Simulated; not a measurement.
# C₂H₄FGeNO: one molecule under many settings, part 2 of 2

Gaussian basis; the settings change from run to run. The steps go on from the part before.

### Step 7. HSE06/cc-pVTZ

This run has multiplicity 3, restricted open-shell orbitals, D3(BJ) dispersion, the search for lower states set to full.

in.yaml reads:

```yaml
crystal:
  periodic: [false, false, false]
  atoms:
    - {symbol: O, position_ang: [-1.742807, -1.526341, -0.118461]}
    - {symbol: Ge, position_ang: [-0.267570, -0.645648, -0.522537]}
    - {symbol: N, position_ang: [0.862353, -0.265841, 0.958782]}
    - {symbol: C, position_ang: [0.679485, 1.124825, 0.701820]}
    - {symbol: C, position_ang: [-0.236441, 1.268070, -0.266882]}
    - {symbol: F, position_ang: [-0.844349, 2.372957, -0.682451]}
    - {symbol: H, position_ang: [-1.807896, -2.371134, -0.568884]}
    - {symbol: H, position_ang: [0.414203, -1.335500, -1.719043]}
    - {symbol: H, position_ang: [1.833503, -0.559201, 0.938383]}
    - {symbol: H, position_ang: [1.192418, 1.886514, 1.282370]}
basis:
  gaussian: {orbitals: cc-pVTZ}
magnetization: {spin_polarized: false, initial_magnetization: 2}
hamiltonian: {xc: {name: HSE06}, dispersion: d3bj}
scf: {lower_state_search: full}
output: {forces: true}
```

On the command line:

```
> dft run in.yaml --threads 4 --pin off --events-out ev --progress --plain --max-ram 10444MiB
```

The program printed, cut to the lines that bear on the results:

```text
Functional definition: HSE06
  name "HSE06"
  cite "Heyd, Scuseria & Ernzerhof, J. Chem. Phys. 118, 8207 (2003) doi:10.1063/1.1564060"
  cite "Krukau, Vydrov, Izmaylov & Scuseria, J. Chem. Phys. 125, 224106 (2006) doi:10.1063/1.2404663"
  cite "Heyd & Scuseria, J. Chem. Phys. 120, 7274 (2004) doi:10.1063/1.1668634"
  cite "Ernzerhof & Perdew, J. Chem. Phys. 109, 3313 (1998) doi:10.1063/1.476928"
  cite "Perdew, Burke & Ernzerhof, Phys. Rev. Lett. 77, 3865 (1996) doi:10.1103/PhysRevLett.77.3865"
  parent pbe
[...]
  # The whole range is PBE's own exchange, as in plane waves. The composition of these papers is wPBEh.
[...]
1491 factors; their error is unknown
114 factors; integrals over basis functions are off by at most 2.9e-7 eV
[...]
Atom 0 at    -1.742807    -1.526341    -0.118461 Å, force    -0.096370    -0.075419     0.056478 eV/Å
Atom 1 at    -0.267570    -0.645648    -0.522537 Å, force    -0.479514     0.172527    -0.477195 eV/Å
Atom 2 at     0.862353    -0.265841     0.958782 Å, force    -0.392743     1.542397    -1.787329 eV/Å
Atom 3 at     0.679485     1.124825     0.701820 Å, force     5.739457     0.338850     6.882331 eV/Å
Atom 4 at    -0.236441     1.268070    -0.266882 Å, force    -5.077324    -1.002052    -5.503518 eV/Å
Atom 5 at    -0.844349     2.372957    -0.682451 Å, force     0.455532    -0.342631     0.501172 eV/Å
Atom 6 at    -1.807896    -2.371134    -0.568884 Å, force    -0.009956    -0.101834    -0.056195 eV/Å
Atom 7 at     0.414203    -1.335500    -1.719043 Å, force    -0.052939    -0.227981    -0.025553 eV/Å
Atom 8 at     1.833503    -0.559201     0.938383 Å, force    -0.098917    -0.102848     0.554894 eV/Å
Atom 9 at     1.192418     1.886514     1.282370 Å, force     0.012773    -0.201009    -0.145086 eV/Å
Dipole moment:     0.453006    -0.364264    -0.201270 e Å
```

It took 81 s on 4 threads of Arm Neoverse V1, shared host; peak memory 1.4 GiB.

Largest force 8.968 eV/Å, dipole 2.95 D.

### Step 8. PBE0-DH/aug-pcseg-2

Changes to in.yaml since step 7:

```diff
@@ -14,6 +14,4 @@
 basis:
-  gaussian: {orbitals: cc-pVTZ}
-magnetization: {spin_polarized: false, initial_magnetization: 2}
-hamiltonian: {xc: {name: HSE06}, dispersion: d3bj}
-scf: {lower_state_search: full}
+  gaussian: {orbitals: aug-pcseg-2}
+hamiltonian: {xc: {name: PBE0-DH}}
 output: {forces: true}
```

The command is unchanged.

The program printed, cut to the lines that bear on the results:

```text
Functional definition: PBE0-DH
  name "PBE0-DH"
  cite "Brémond & Adamo, J. Chem. Phys. 135, 024106 (2011) doi:10.1063/1.3604569"
  cite "Perdew, Burke & Ernzerhof, Phys. Rev. Lett. 77, 3865 (1996) doi:10.1103/PhysRevLett.77.3865"
[...]
2387 factors; integrals over basis functions are off by at most 9.3e-4 eV
[...]
mean field -64890.31519920 eV, -2384.6750993353 hartree, gradient 5.1e-6 eV, S^2 0.000000; 0 other end points of the search recorded, 0 dependent functions left out
14 core orbitals not correlated: weight in the atoms' cores, before any rotation towards them, 1.000 or more for the frozen orbitals, at most 0.000 for the correlated occupied ones
reference -64890.31523447 eV, -2384.6751006314 hartree; 22, 22 occupied and 345, 345 virtual orbitals, 2387 factors
second order -39.98009506 eV of doubles, -0.00000000 eV of singles
[...]
Total energy: -64895.31274635 eV, -2384.8587558056 hartree
Atom 0 at    -1.742807    -1.526341    -0.118461 Å, force     0.222910    -0.157986    -0.231390 eV/Å
Atom 1 at    -0.267570    -0.645648    -0.522537 Å, force     0.009311     0.026136     0.157061 eV/Å
Atom 2 at     0.862353    -0.265841     0.958782 Å, force     0.060147     0.007482    -0.233013 eV/Å
Atom 3 at     0.679485     1.124825     0.701820 Å, force    -0.057789     0.050878    -0.037376 eV/Å
Atom 4 at    -0.236441     1.268070    -0.266882 Å, force     0.020178    -0.038045     0.071429 eV/Å
Atom 5 at    -0.844349     2.372957    -0.682451 Å, force     0.128793    -0.186004     0.070676 eV/Å
Atom 6 at    -1.807896    -2.371134    -0.568884 Å, force    -0.002510     0.279931     0.161838 eV/Å
Atom 7 at     0.414203    -1.335500    -1.719043 Å, force    -0.080164     0.077983     0.128201 eV/Å
Atom 8 at     1.833503    -0.559201     0.938383 Å, force    -0.213671     0.065987     0.007555 eV/Å
Atom 9 at     1.192418     1.886514     1.282370 Å, force    -0.087206    -0.126361    -0.094980 eV/Å
Dipole moment:     0.439595    -0.407293    -0.280461 e Å
```

Run time: 59 s. Hardware: 4 threads of Arm Neoverse V1, shared host; peak memory 2.2 GiB.

Largest force 0.358 eV/Å, dipole 3.18 D.

### Step 9. wB97X/STO-3G

Options: atoms shaken by 0.15 Å, high accuracy.

in.yaml reads:

```yaml
crystal:
  periodic: [false, false, false]
  atoms:
    - {symbol: O, position_ang: [-1.645138, -1.651016, -0.133991]}
    - {symbol: Ge, position_ang: [-0.392973, -0.780605, -0.545914]}
    - {symbol: N, position_ang: [0.627799, -0.210910, 0.669634]}
    - {symbol: C, position_ang: [0.901888, 0.997917, 0.491921]}
    - {symbol: C, position_ang: [-0.043413, 1.314006, -0.298491]}
    - {symbol: F, position_ang: [-0.866493, 2.213221, -0.448777]}
    - {symbol: H, position_ang: [-1.911317, -2.692484, -0.640718]}
    - {symbol: H, position_ang: [0.184251, -1.301568, -1.856959]}
    - {symbol: H, position_ang: [2.093480, -0.467424, 0.929913]}
    - {symbol: H, position_ang: [1.070418, 1.850636, 1.396550]}
basis:
  gaussian: {orbitals: STO-3G}
hamiltonian: {xc: {name: wB97X}}
accuracy: high
output: {forces: true}
```

Same command.

The program printed, cut to the lines that bear on the results:

```text
Functional definition: wB97X
  name "wB97X"
  cite "Chai & Head-Gordon, J. Chem. Phys. 128, 084106 (2008) doi:10.1063/1.2834918"
  cite "Becke, J. Chem. Phys. 107, 8554 (1997) doi:10.1063/1.475007"
[...]
  # The coefficients of nought are those of the uniform gas.
[...]
      + exact_x_lr(omega)
[...]
      + integral(e_c_pw_opposite_spin*poly(b97_u_opposite, 1, cos1, cos2, cos3, cos4))
937 factors; integrals over basis functions are off by at most 5.6e-9 eV
254 factors; integrals over basis functions are off by at most 1.1e-9 eV
[...]
mean field -64136.52658730 eV, -2356.9738787840 hartree, gradient 5.3e-8 eV, S^2 0.000000; 0 other end points of the search recorded, 0 dependent functions left out
[...]
reference -64136.52658524 eV, -2356.9738787085 hartree; 36, 36 occupied and 11, 11 virtual orbitals, 937 factors
Total energy: -64136.52658524 eV, -2356.9738787085 hartree
Atom 0 at    -1.645138    -1.651016    -0.133991 Å, force    -4.350422    -6.461723    -0.653917 eV/Å
Atom 1 at    -0.392973    -0.780605    -0.545914 Å, force     2.272921     2.832362    -4.518043 eV/Å
Atom 2 at     0.627799    -0.210910     0.669634 Å, force    10.656432   -15.492928     7.434292 eV/Å
Atom 3 at     0.901888     0.997917     0.491921 Å, force     2.015190    15.198429     5.422625 eV/Å
Atom 4 at    -0.043413     1.314006    -0.298491 Å, force    -2.115034    -5.194550    -6.184120 eV/Å
Atom 5 at    -0.866493     2.213221    -0.448777 Å, force    -5.479086     8.020949    -1.477092 eV/Å
Atom 6 at    -1.911317    -2.692484    -0.640718 Å, force     1.928379     5.535605     2.270435 eV/Å
Atom 7 at     0.184251    -1.301568    -1.856959 Å, force    -0.093711     0.336025     1.235106 eV/Å
Atom 8 at     2.093480    -0.467424     0.929913 Å, force    -5.709590    -1.623446    -0.642430 eV/Å
Atom 9 at     1.070418     1.850636     1.396550 Å, force     0.874920    -3.150723    -2.886856 eV/Å
Dipole moment:    -0.162528    -0.361999    -0.362717 e Å
```

It took 7 s on 4 threads of Arm Neoverse V1, shared host; peak memory 0.43 GiB.

Largest force 20.220 eV/Å, dipole 2.58 D.

### Step 10. r2SCAN50/aug-cc-pVDZ

Options: coordinates scaled by 0.92, finite nuclei, high accuracy.

in.yaml reads:

```yaml
crystal:
  periodic: [false, false, false]
  atoms:
    - {symbol: O, position_ang: [-1.603382, -1.404234, -0.108984]}
    - {symbol: Ge, position_ang: [-0.246165, -0.593996, -0.480734]}
    - {symbol: N, position_ang: [0.793365, -0.244574, 0.882080]}
    - {symbol: C, position_ang: [0.625127, 1.034839, 0.645675]}
    - {symbol: C, position_ang: [-0.217526, 1.166625, -0.245531]}
    - {symbol: F, position_ang: [-0.776801, 2.183120, -0.627855]}
    - {symbol: H, position_ang: [-1.663264, -2.181444, -0.523373]}
    - {symbol: H, position_ang: [0.381067, -1.228660, -1.581519]}
    - {symbol: H, position_ang: [1.686822, -0.514465, 0.863312]}
    - {symbol: H, position_ang: [1.097024, 1.735593, 1.179781]}
basis:
  gaussian: {orbitals: aug-cc-pVDZ, nuclear_model: gaussian}
hamiltonian: {xc: {name: r2SCAN50}}
accuracy: high
```

The command is unchanged.

The program printed, cut to the lines that bear on the results:

```text
Functional definition: r2SCAN50
  name "r2SCAN50"
  cite "Bursch, Neugebauer, Ehlert & Grimme, J. Chem. Phys. 156, 134105 (2022) doi:10.1063/5.0086040"
  cite "Furness, Kaplan, Ning, Perdew & Sun, J. Phys. Chem. Lett. 11, 8208 (2020) doi:10.1021/acs.jpclett.0c02405"
  cite "Furness, Kaplan, Ning, Perdew & Sun, J. Phys. Chem. Lett. 11, 9248 (2020) doi:10.1021/acs.jpclett.0c03077"
  parent r2scan
[...]
3649 factors; integrals over basis functions are off by at most 4.7e-9 eV
[...]
mean field -64900.00959075 eV, -2385.0313616537 hartree, gradient 1.8e-8 eV, S^2 0.000000; 0 other end points of the search recorded, 0 dependent functions left out
reference -64900.00959369 eV, -2385.0313617617 hartree; 36, 36 occupied and 151, 151 virtual orbitals, 3649 factors
Total energy: -64900.00959369 eV, -2385.0313617617 hartree
```

It took 22 s on 4 threads of Arm Neoverse V1, shared host; peak memory 1.3 GiB.

### Step 11. All runs side by side

```csv
level,charge,multiplicity,geometry,functions,energy (eV),time
wPBEh/x2c-TZVPPall,0,1,shaken,259,-65492.437,17 s
RPBE/cc-pVTZ,0,3,relaxed,249,-64907.866,6.5 s
HSE06/6-31G,0,1,relaxed,82,-64881.411,1.4 s
r2SCANh/pcseg-2,0,1,relaxed,249,-64909.529,7.5 s
RPA/aug-pcseg-2,0,1,relaxed,381,-64869.824,25 s
HSE06/cc-pVTZ,0,3,relaxed,249,-64894.546,81 s
PBE0-DH/aug-pcseg-2,0,1,relaxed,381,-64895.313,59 s
wB97X/STO-3G,0,1,shaken,47,-64136.527,7 s
r2SCAN50/aug-cc-pVDZ,0,1,scaled,187,-64900.010,22 s
```

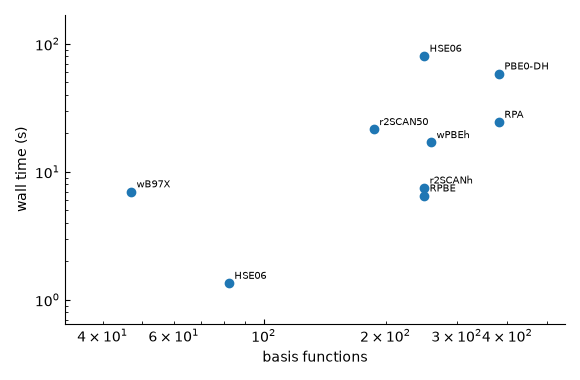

Wall time against the number of basis functions (shared host).

### Step 12. Results

What follows sums up all 2 parts.

| quantity | value |
| --- | --- |
| runs | 9 |
| quickest | HSE06/6-31G, 1.4 s |
| slowest | HSE06/cc-pVTZ, 81 s |
| spread of total energies, same state and geometry | 39.7 eV |
| dipole, same state and geometry | 3.13 to 3.18 D |

In words: HSE06/cc-pVTZ took 60 times as long as HSE06/6-31G. The jobs differ in tasks and options as well as level. Total energies at one charge and spin differ by 40 eV between levels, so only differences within one level mean anything. At the PBE0-D4/def2-TZVP geometry and in the same state, the sound runs without point charges leave forces up to 0.36 eV/Å (PBE0-DH/aug-pcseg-2), against 20.2 eV/Å where the atoms were moved.
